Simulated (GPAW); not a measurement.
# Atoms in TiGa₃

TiGa₃, tetragonal, space group I4/mmm (No. 139), a = 3.714 Å and c = 8.605 Å. Cell and atoms were relaxed with LDA in GPAW.

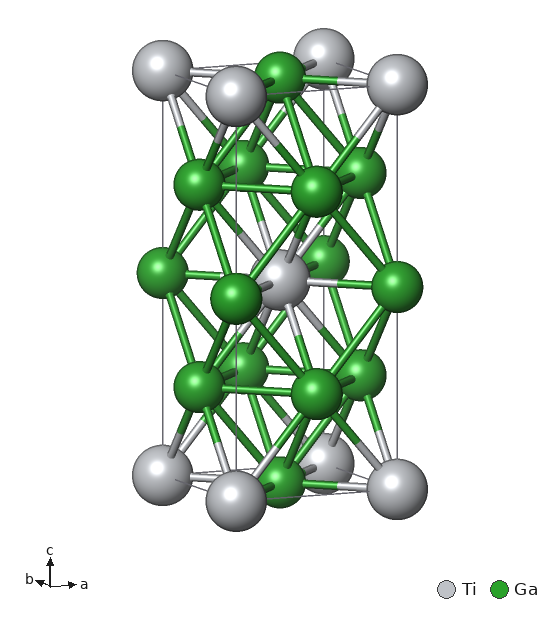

An atom on a face belongs half to this cell, one on an edge a quarter and one at a corner an eighth, since the neighbouring cells share it. That gives:

| element | place | drawn | share of each | atoms |
| --- | --- | --- | --- | --- |
| Ti | at a corner | 8 | 1/8 | 1 |
| Ti | inside | 1 | 1 | 1 |
| Ga | on an edge | 4 | 1/4 | 1 |
| Ga | on a face | 10 | 1/2 | 5 |

So the cell holds 2 Ti and 6 Ga, which is two formula units of TiGa₃.

Its volume is 118.71 Å³ and the atoms in it weigh 514.07 u, so the density is 514.07 × 1.6605 / 118.71 = 7.19 g/cm³.

The relaxed cell's volume is 5.8 % smaller than the measured one.

The run (GPAW, relaxation, LDA, TiGa3, 4 atoms, k-mesh 12×12×12, cutoff 700 eV) took 1.8 min on 4 MPI ranks of Arm Neoverse V2, shared host.
